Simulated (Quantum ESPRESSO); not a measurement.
# Monolayer InSe, strain +4 %: surface electronic structure, part 3 of 3

Aim: the bands that angle-resolved photoemission would see on monolayer InSe, strain +4 %, and the vacuum level. Spin–orbit coupling is left out of the bands unless a step names it.

Quantum ESPRESSO 7.5; DFT, PBEsol, plane waves, ultrasoft GBRV pseudopotentials, scalar-relativistic.

So far, gap on the k-mesh (eV): step 2 (relaxation) 0.910; step 3 (self-consistent run) 0.910.

## 5. Bands by layer

The bands are solved at chosen points on the fixed potential, and their plane-wave coefficients give each state's share by layer.

File bands.in:

```
&control
  calculation = 'bands'
  prefix = 'pes'
  outdir = './tmp'
  pseudo_dir = './pp'
  verbosity = 'high'
/
&system
  ibrav = 0
  nat = 4
  ntyp = 2
  ecutwfc = 40.0
  ecutrho = 200.0
  occupations = 'smearing'
  nbnd = 28
  smearing = 'fd'
  degauss = 0.00147
/
&electrons
  conv_thr = 2.4e-08
  mixing_beta = 0.3
  electron_maxstep = 120
  mixing_mode = 'local-TF'
  diago_full_acc = .true.
/
ATOMIC_SPECIES
Se 78.9710 se_pbesol_v1.uspp.F.UPF
In 114.8180 in_pbesol_v1.4.uspp.F.UPF
CELL_PARAMETERS angstrom
 4.160000150 0.000000000 0.000000000
 -2.080000080 3.602664130 0.000000000
 0.000000000 0.000000000 20.357713690
ATOMIC_POSITIONS crystal
Se 0.333333330 0.666666670 0.625791280
In 0.666666670 0.333333330 0.567938080
In 0.666666670 0.333333330 0.432119260
Se 0.333333330 0.666666670 0.374317210
K_POINTS crystal
48
 0.33333333 0.33333333 0.00000000 1
 0.31666667 0.31666667 0.00000000 1
 0.30000000 0.30000000 0.00000000 1
 0.28333333 0.28333333 0.00000000 1
 0.26666667 0.26666667 0.00000000 1
 0.25000000 0.25000000 0.00000000 1
 ! [... 40 more points ...]
 0.36666667 0.26666667 0.00000000 1
 0.35000000 0.30000000 0.00000000 1
```

On the command line:

```bash
OMP_NUM_THREADS=1 mpirun -n 4 pw.x -nk 4 -in bands.in > bands.out
```

What it wrote:

```text
[banner, memory and clock lines left out]
Program PWSCF v.7.5 starts

          URL

     Atomic positions and unit cell read from directory:
     ./tmp/pes.save/

     Message from routine setup:
     using ibrav=0 with symmetry is DISCOURAGED, use correct ibrav instead

     G-vector sticks info

     bravais-lattice index     =            0
     lattice parameter (alat)  =       7.8613  a.u.
     unit-cell volume          =    2058.9354 (a.u.)^3
     number of atoms/cell      =            4
     number of atomic types    =            2
     number of electrons       =        38.00
     number of Kohn-Sham states=           28
     kinetic-energy cutoff     =      40.0000  Ry
     charge density cutoff     =     200.0000  Ry
     Exchange-correlation= SLA  PW   PSX  PSC
                           (   1   4  10   8   0   0   0)

     celldm(1)=   7.861261  celldm(2)=   0.000000  celldm(3)=   0.000000
     celldm(4)=   0.000000  celldm(5)=   0.000000  celldm(6)=   0.000000

     crystal axes: (cart. coord. in units of alat)
               a(1) = (   1.000000   0.000000   0.000000 )
               a(2) = (  -0.500000   0.866025   0.000000 )
               a(3) = (   0.000000   0.000000   4.893681 )

     reciprocal axes: (cart. coord. in units 2 pi/alat)
               b(1) = (  1.000000  0.577351 -0.000000 )
               b(2) = (  0.000000  1.154701  0.000000 )
               b(3) = (  0.000000 -0.000000  0.204345 )

     PseudoPot. # 1 for Se read from file:
     ./pp/se_pbesol_v1.uspp.F.UPF
     Pseudo is Ultrasoft + core correction, Zval =  6.0
     Generated by new atomic code, or converted to UPF format
     Using radial grid of  877 points,  6 beta functions with:
                l(1) =   0
                l(2) =   0
                l(3) =   1
                l(4) =   1
                l(5) =   2
                l(6) =   2
     Q(r) pseudized with  8 coefficients,  rinner =    1.300   1.300   1.300
                                                       1.300   1.300

     PseudoPot. # 2 for In read from file:
     ./pp/in_pbesol_v1.4.uspp.F.UPF
     Pseudo is Ultrasoft + core correction, Zval = 13.0
     Generated by new atomic code, or converted to UPF format
     Using radial grid of  889 points,  6 beta functions with:
                l(1) =   0
                l(2) =   0
                l(3) =   1
                l(4) =   1
                l(5) =   2
                l(6) =   2
     Q(r) pseudized with  6 coefficients,  rinner =    1.400   1.400   1.400
                                                       1.400   1.400

     atomic species   valence    mass     pseudopotential
     Se                6.00    78.97100     Se( 1.00)
     In               13.00   114.81800     In( 1.00)

      6 Sym. Ops. (no inversion) found

                                    s                        frac. trans.

      isym =  1     identity

 cryst.   s( 1) = (     1          0          0      )
                  (     0          1          0      )
                  (     0          0          1      )

 cart.    s( 1) = (  1.0000000  0.0000000  0.0000000 )
                  (  0.0000000  1.0000000  0.0000000 )
                  (  0.0000000  0.0000000  1.0000000 )

      isym =  2     120 deg rotation - cryst. axis [0,0,1]

 cryst.   s( 2) = (     0          1          0      )
                  (    -1         -1          0      )
                  (     0          0          1      )

 cart.    s( 2) = ( -0.5000000 -0.8660258  0.0000000 )
                  (  0.8660250 -0.5000000  0.0000000 )
                  (  0.0000000  0.0000000  1.0000000 )

      isym =  3     120 deg rotation - cryst. axis [0,0,-1]

 cryst.   s( 3) = (    -1         -1          0      )
                  (     1          0          0      )
                  (     0          0          1      )

 cart.    s( 3) = ( -0.5000000  0.8660258  0.0000000 )
                  ( -0.8660250 -0.5000000  0.0000000 )
                  (  0.0000000  0.0000000  1.0000000 )

      isym =  4     inv. 180 deg rotation - cart. axis [1,0,0]

 cryst.   s( 4) = (    -1          0          0      )
                  (     1          1          0      )
                  (     0          0          1      )

 cart.    s( 4) = ( -1.0000000 -0.0000000  0.0000000 )
                  (  0.0000000  1.0000000  0.0000000 )
                  (  0.0000000  0.0000000  1.0000000 )

      isym =  5     inv. 180 deg rotation - cryst. axis [0,1,0]

 cryst.   s( 5) = (     1          1          0      )
                  (     0         -1          0      )
                  (     0          0          1      )

 cart.    s( 5) = (  0.5000000  0.8660258  0.0000000 )
                  (  0.8660250 -0.5000000  0.0000000 )
                  (  0.0000000  0.0000000  1.0000000 )

      isym =  6     inv. 180 deg rotation - cryst. axis [1,1,0]

 cryst.   s( 6) = (     0         -1          0      )
                  (    -1          0          0      )
                  (     0          0          1      )

 cart.    s( 6) = (  0.5000000 -0.8660258  0.0000000 )
                  ( -0.8660250 -0.5000000  0.0000000 )
                  (  0.0000000  0.0000000  1.0000000 )

   Cartesian axes

     site n.     atom                  positions (alat units)
         1        Se     tau(   1) = (  -0.0000000   0.5773500   3.0624229  )
         2        In     tau(   2) = (   0.5000000   0.2886750   2.7793078  )
         3        In     tau(   3) = (   0.5000000   0.2886750   2.1146538  )
         4        Se     tau(   4) = (  -0.0000000   0.5773500   1.8317890  )

   Crystallographic axes

     site n.     atom                  positions (cryst. coord.)
         1        Se     tau(   1) = (  0.3333333  0.6666667  0.6257913  )
         2        In     tau(   2) = (  0.6666667  0.3333333  0.5679381  )
         3        In     tau(   3) = (  0.6666667  0.3333333  0.4321193  )
         4        Se     tau(   4) = (  0.3333333  0.6666667  0.3743172  )

     number of k points=    48  Fermi-Dirac smearing, width (Ry)=  0.0015
                       cart. coord. in units 2pi/alat
        k(    1) = (   0.3333333   0.5773505   0.0000000), wk =   0.0416667
        k(    2) = (   0.3166667   0.5484830   0.0000000), wk =   0.0416667
        k(    3) = (   0.3000000   0.5196155   0.0000000), wk =   0.0416667
        k(    4) = (   0.2833333   0.4907480   0.0000000), wk =   0.0416667
        k(    5) = (   0.2666667   0.4618804   0.0000000), wk =   0.0416667
        k(    6) = (   0.2500000   0.4330129   0.0000000), wk =   0.0416667
        k(    7) = (   0.2333333   0.4041454   0.0000000), wk =   0.0416667
        k(    8) = (   0.2166667   0.3752779   0.0000000), wk =   0.0416667
        k(    9) = (   0.2000000   0.3464103   0.0000000), wk =   0.0416667
        k(   10) = (   0.1833333   0.3175428   0.0000000), wk =   0.0416667
        k(   11) = (   0.1666667   0.2886753   0.0000000), wk =   0.0416667
        k(   12) = (   0.1500000   0.2598077   0.0000000), wk =   0.0416667
        k(   13) = (   0.1333333   0.2309402   0.0000000), wk =   0.0416667
        k(   14) = (   0.1166667   0.2020727   0.0000000), wk =   0.0416667
        k(   15) = (   0.1000000   0.1732052   0.0000000), wk =   0.0416667
        k(   16) = (   0.0833333   0.1443376   0.0000000), wk =   0.0416667
[...]
cryst. coord.
[...]
k(   41) = (   0.4666667   0.0666667   0.0000000), wk =   0.0416667
        k(   42) = (   0.4500000   0.1000000   0.0000000), wk =   0.0416667
        k(   43) = (   0.4333333   0.1333333   0.0000000), wk =   0.0416667
        k(   44) = (   0.4166667   0.1666667   0.0000000), wk =   0.0416667
        k(   45) = (   0.4000000   0.2000000   0.0000000), wk =   0.0416667
        k(   46) = (   0.3833333   0.2333333   0.0000000), wk =   0.0416667
        k(   47) = (   0.3666667   0.2666667   0.0000000), wk =   0.0416667
        k(   48) = (   0.3500000   0.3000000   0.0000000), wk =   0.0416667

     Dense  grid:    98423 G-vectors     FFT dimensions: (  36,  36, 180)

     Smooth grid:    70319 G-vectors     FFT dimensions: (  32,  32, 160)

     Dynamical RAM for                 wfc:       3.76 MB

     Dynamical RAM for     wfc (w. buffer):       3.76 MB

     Dynamical RAM for           str. fact:       3.00 MB

     Dynamical RAM for           local pot:       0.00 MB

     Dynamical RAM for          nlocal pot:       9.66 MB

     Dynamical RAM for                qrad:       2.27 MB

     Dynamical RAM for          rho,v,vnew:       9.84 MB

     Dynamical RAM for           G-vectors:       6.17 MB

     Dynamical RAM for          h,s,v(r/c):       0.14 MB

     Dynamical RAM for          <psi|beta>:       0.03 MB

     Dynamical RAM for                 psi:       7.52 MB

     Dynamical RAM for                hpsi:       7.52 MB

     Dynamical RAM for                spsi:       7.52 MB

     Dynamical RAM for      wfcinit/wfcrot:       7.53 MB

     Dynamical RAM for           addusdens:      71.71 MB

     The potential is recalculated from file :
     ./tmp/pes.save/charge-density

     negative rho (up, down):  3.506E-04 0.000E+00
     Starting wfcs are   26 randomized atomic wfcs +    2 random wfcs

     Band Structure Calculation
     Davidson diagonalization with overlap

     Computing kpt #:     1  of    12 on this pool

     Computing kpt #:     2  of    12 on this pool

     Computing kpt #:     3  of    12 on this pool

     Computing kpt #:     4  of    12 on this pool

     Computing kpt #:     5  of    12 on this pool

     Computing kpt #:     6  of    12 on this pool

     Computing kpt #:     7  of    12 on this pool

     Computing kpt #:     8  of    12 on this pool

     Computing kpt #:     9  of    12 on this pool

     Computing kpt #:    10  of    12 on this pool

     Computing kpt #:    11  of    12 on this pool

     Computing kpt #:    12  of    12 on this pool

     ethr =  6.32E-11,  avg # of iterations = 67.2

     End of band structure calculation

          k = 0.3333 0.5774 0.0000 (  8886 PWs)   bands (ev):

   -15.6882 -15.5910 -15.5791 -15.4376 -15.3308 -15.2859 -15.2707 -15.1687
   -15.1673 -14.9795 -12.9376 -12.8686  -7.1614  -6.2720  -4.7344  -4.3897
    -3.2679  -2.7471  -2.5937   1.1930   1.6063   2.6096   3.8170   4.2994
     5.3945   5.7978   6.2459   6.3871

          k = 0.3167 0.5485 0.0000 (  8848 PWs)   bands (ev):

   -15.6879 -15.5903 -15.5790 -15.4373 -15.3312 -15.2855 -15.2706 -15.1709
   -15.1649 -14.9797 -12.9426 -12.8731  -7.1607  -6.2706  -4.7146  -4.3690
    -3.2928  -2.7515  -2.5711   1.2044   1.5979   2.6047   3.8203   4.2591
     5.3121   5.7485   6.2113   6.4043

          k = 0.3000 0.5196 0.0000 (  8836 PWs)   bands (ev):

   -15.6870 -15.5884 -15.5786 -15.4364 -15.3322 -15.2847 -15.2707 -15.1735
   -15.1622 -14.9803 -12.9587 -12.8876  -7.1557  -6.2616  -4.6570  -4.3104
    -3.3639  -2.7654  -2.5048   1.2386   1.5774   2.5891   3.8313   4.1609
     5.1455   5.6344   6.1330   6.3595

          k = 0.2833 0.4907 0.0000 (  8822 PWs)   bands (ev):

   -15.6851 -15.5850 -15.5781 -15.4352 -15.3335 -15.2838 -15.2710 -15.1760
   -15.1596 -14.9816 -12.9868 -12.9131  -7.1421  -6.2385  -4.5659  -4.2201
    -3.4658  -2.7892  -2.4067   1.2922   1.5515   2.5637   3.8464   4.0343
     4.9346   5.5585   6.0333   6.2283

          k = 0.2667 0.4619 0.0000 (  8818 PWs)   bands (ev):

   -15.6820 -15.5797 -15.5774 -15.4335 -15.3348 -15.2833 -15.2717 -15.1781
   -15.1572 -14.9835 -13.0274 -12.9498  -7.1170  -6.1954  -4.4462  -4.1041
    -3.5814  -2.8226  -2.2900   1.3585   1.5242   2.5324   3.8609   3.8994
     4.7013   5.5471   5.9124   6.0557

          k = 0.2500 0.4330 0.0000 (  8788 PWs)   bands (ev):

   -15.6777 -15.5762 -15.5724 -15.4317 -15.3360 -15.2833 -15.2729 -15.1798
[...]
4.4677   5.5944   5.7636   5.8860

          k = 0.2333 0.4041 0.0000 (  8782 PWs)   bands (ev):

[...]
4.2541   5.5883   5.6854   5.7422

          k = 0.2167 0.3753 0.0000 (  8776 PWs)   bands (ev):

[...]
4.0995   5.4001   5.6295   5.7726

          k = 0.2000 0.3464 0.0000 (  8802 PWs)   bands (ev):

[...]
4.0631   5.2092   5.5512   5.6032

          k = 0.1833 0.3175 0.0000 (  8796 PWs)   bands (ev):

[...]
4.1027   5.0210   5.3888   5.5054

          k = 0.1667 0.2887 0.0000 (  8814 PWs)   bands (ev):

[...]
4.1730   4.8396   5.1896   5.4748

          k = 0.1500 0.2598 0.0000 (  8798 PWs)   bands (ev):

[...]
4.2589   4.6681   5.0090   5.4253

          k = 0.1333 0.2309 0.0000 (  8788 PWs)   bands (ev):

[...]
4.3489   4.5102   4.8486   5.3426

          k = 0.1167 0.2021 0.0000 (  8782 PWs)   bands (ev):

[...]
4.3701   4.4274   4.7115   5.2496

          k = 0.1000 0.1732 0.0000 (  8764 PWs)   bands (ev):

[...]
4.2513   4.4658   4.6099   5.1666

          k = 0.0833 0.1443 0.0000 (  8744 PWs)   bands (ev):

[...]
4.1538   4.4271   4.5606   5.0987

[...]
k = 0.4667 0.3464 0.0000 (  8824 PWs)   bands (ev):

[...]
5.6859   5.7538   6.2096   6.4841

          k = 0.4500 0.3753 0.0000 (  8830 PWs)   bands (ev):

[...]
5.4588   5.8684   6.3466   6.4722

          k = 0.4333 0.4041 0.0000 (  8826 PWs)   bands (ev):

[...]
5.2313   5.9627   6.4302   6.5009

          k = 0.4167 0.4330 0.0000 (  8826 PWs)   bands (ev):

[...]
5.0355   6.0437   6.3530   6.6022

          k = 0.4000 0.4619 0.0000 (  8826 PWs)   bands (ev):

[...]
4.9083   6.1149   6.2414   6.5866

          k = 0.3833 0.4907 0.0000 (  8834 PWs)   bands (ev):

[...]
-15.1588 -14.9805 -12.9712 -12.8990  -7.1743  -6.2885  -4.5598  -4.1927
    -3.3962  -2.7784  -2.4915   1.2444   1.4880   2.6076   3.6972   3.9017
     4.9001   6.1046   6.1693   6.5088

          k = 0.3667 0.5196 0.0000 (  8842 PWs)   bands (ev):

   -15.6878 -15.5893 -15.5786 -15.4363 -15.3326 -15.2840 -15.2703 -15.1741
   -15.1618 -14.9801 -12.9539 -12.8834  -7.1658  -6.2774  -4.6545  -4.3014
    -3.3381  -2.7620  -2.5355   1.2261   1.5577   2.6012   3.7919   4.1076
     5.0436   5.9590   6.1996   6.4481

          k = 0.3500 0.5485 0.0000 (  8842 PWs)   bands (ev):

   -15.6880 -15.5904 -15.5790 -15.4372 -15.3312 -15.2854 -15.2705 -15.1710
   -15.1648 -14.9796 -12.9420 -12.8726  -7.1620  -6.2726  -4.7142  -4.3678
    -3.2889  -2.7511  -2.5756   1.2030   1.5953   2.6061   3.8161   4.2510
     5.2731   5.8352   6.2241   6.4136

     XML data file, pseudopotentials, collected wavefunctions

                                        0.00s GPU  (     795 calls)
```

The job ended after 55 s (4 MPI ranks of Arm Neoverse V2, shared host).

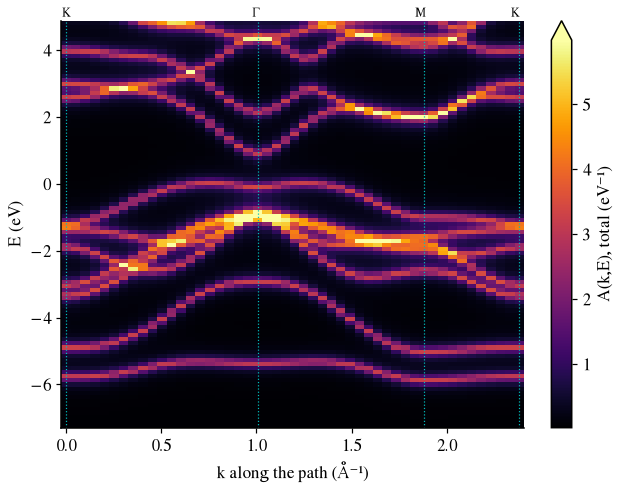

A(k,E), total over k along the path and E. Zero: valence-band maximum.

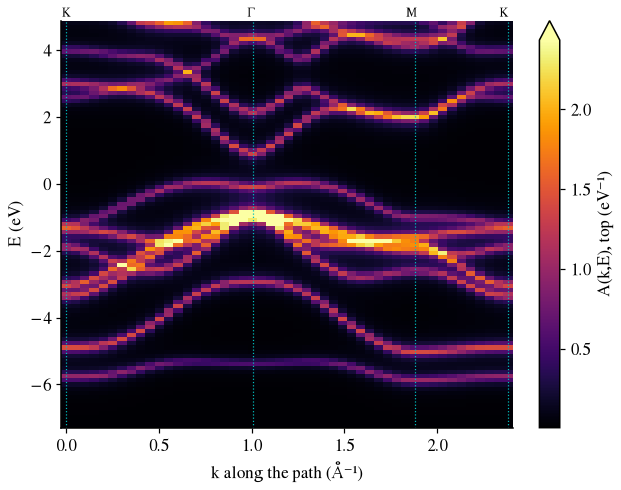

A(k,E), top over k along the path and E. Zero: valence-band maximum.

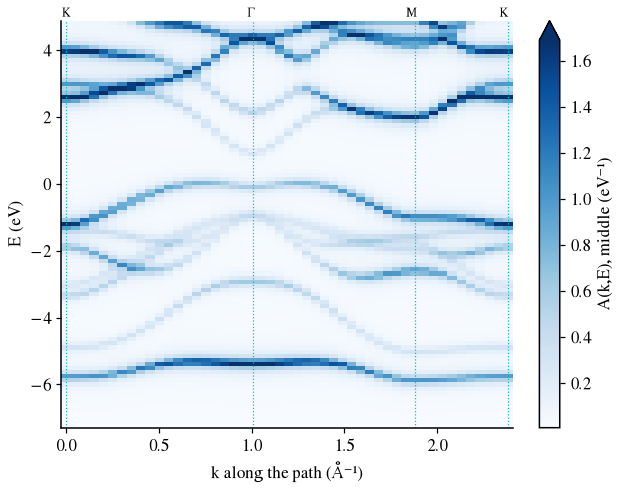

A(k,E), middle over k along the path and E. Zero: valence-band maximum.

Peaks of A(k,E) at the labelled points: for each region the eleven nearest the zero at most, each over 6 % of that point's highest, and the highest may be left out; weight and spread sum the levels within three half widths or 0.3 eV, so near peaks share levels. Peaks of the spectral function, the first 40 of 77 rows:

```csv
point,weight on,E (eV),A (1/eV),weight near the peak,rms spread of levels (eV)
K,total,-4.89,3.256,1,0
K,total,-3.35,3.483,1,0
K,total,-3.01,3.495,1,0
K,total,-1.89,3.408,1,0
K,total,-1.35,4.342,2,0.077
K,total,-1.23,4.307,2,0.077
K,total,2.57,3.38,1,0
K,total,2.99,3.406,1,0
K,total,3.99,3.268,1,0
K,top,-5.77,1.004,0.31,0
K,top,-4.89,1.417,0.437,0
K,top,-3.35,1.412,0.403,0
K,top,-3.01,1.556,0.45,0
K,top,-1.89,1.24,0.364,0
K,top,-1.35,1.638,0.669,0.074
K,top,2.57,0.708,0.202,0
K,top,2.99,1.113,0.335,0
K,top,3.99,0.717,0.217,0
K,middle,-5.77,1.015,0.32,0
K,middle,-4.89,0.305,0.09,0
K,middle,-3.35,0.501,0.148,0
K,middle,-3.01,0.295,0.076,0
K,middle,-1.89,0.735,0.215,0
K,middle,-1.21,1.693,0.598,0.058
K,middle,2.57,1.822,0.555,0
K,middle,2.99,1.004,0.279,0
K,middle,3.99,1.761,0.545,0
Γ,total,-5.37,3.186,1,0
Γ,total,-2.91,3.207,1,0
Γ,total,-0.95,10.39,4,0.048
Γ,total,-0.11,3.398,1,0
Γ,total,0.91,3.286,1,0
Γ,total,2.15,3.251,1,0
Γ,total,4.35,6.447,2,0
Γ,top,-5.37,0.573,0.179,0
Γ,top,-2.91,1.199,0.373,0
Γ,top,-0.93,4.889,1.881,0.048
Γ,top,-0.11,1.352,0.393,0
Γ,top,0.91,1.43,0.436,0
Γ,top,2.15,1.32,0.406,0
```

States with weight above 0.08 nearest the zero at K of the zone, within the window kept, -5.9 to 4.8 eV (levels that the program groups as degenerate share a row):

```csv
E (eV),"weight, total","weight, top","weight, middle"
-5.78,1.00,0.31,0.32
-4.89,1.00,0.44,0.09
-3.35,1.00,0.40,0.15
-3.01,1.00,0.45,0.08
-1.89,1.00,0.36,0.21
-1.37,1.00,0.42,0.10
-1.21,1.00,0.24,0.50
2.57,1.00,0.20,0.56
2.99,1.00,0.34,0.28
3.99,1.00,0.22,0.55
```

States with weight above 0.08 nearest the zero at Γ of the zone, within the window kept, -5.9 to 4.8 eV (levels that the program groups as degenerate share a row):

```csv
E (eV),"weight, total","weight, top","weight, middle"
-5.37,1.00,0.18,0.59
-2.92,1.00,0.37,0.19
-0.99,2.00,0.90,0.10
-0.90,2.00,0.98,0.06
-0.10,1.00,0.39,0.18
0.91,1.00,0.44,0.09
2.15,1.00,0.41,0.18
4.36,2.00,0.55,0.78
```

States with weight above 0.08 nearest the zero at M of the zone, within the window kept, -5.9 to 4.8 eV (levels that the program groups as degenerate share a row):

```csv
E (eV),"weight, total","weight, top","weight, middle"
-5.01,1.00,0.44,0.09
-2.61,1.00,0.31,0.34
-1.98,1.00,0.43,0.10
-1.77,1.00,0.47,0.06
-1.59,1.00,0.41,0.12
-1.01,1.00,0.29,0.39
1.99,1.00,0.26,0.18
1.99,1.00,0.43,0.34
4.12,1.00,0.33,0.28
4.35,1.00,0.34,0.32
```

## 6. Summary of results

- ionisation potential: 5.78 eV
- electron affinity (Kohn–Sham): 4.87 eV

In words: The valence top of monolayer InSe, strain +4 % lies 5.78 eV below the vacuum and the lowest empty level 4.87 eV. The gap on the path is indirect, from a point between K and Γ to Γ. The strain counts from the parent's lattice, not from this functional's own. Spin–orbit coupling is left out, which matters for the heavy atoms here. The affinity uses the Kohn–Sham gap, which is too small, so the true affinity is lower and the true ionisation potential usually higher.

[Logs are printed without paths, hosts, clocks, repeated set-up lines and the standing remarks that a program may print on its own settings, such as how far it seeks lower states.]

[Hosts, paths, dates, database ids (printed as entryN), source tags and the programs' standing remarks are cut or masked in the printed files.]

[Maps of the electrostatic potential energy from the unnamed code leave out the sawtooth potential of an applied field or a dipole correction, so their vacuum need not be flat; work functions include it.]
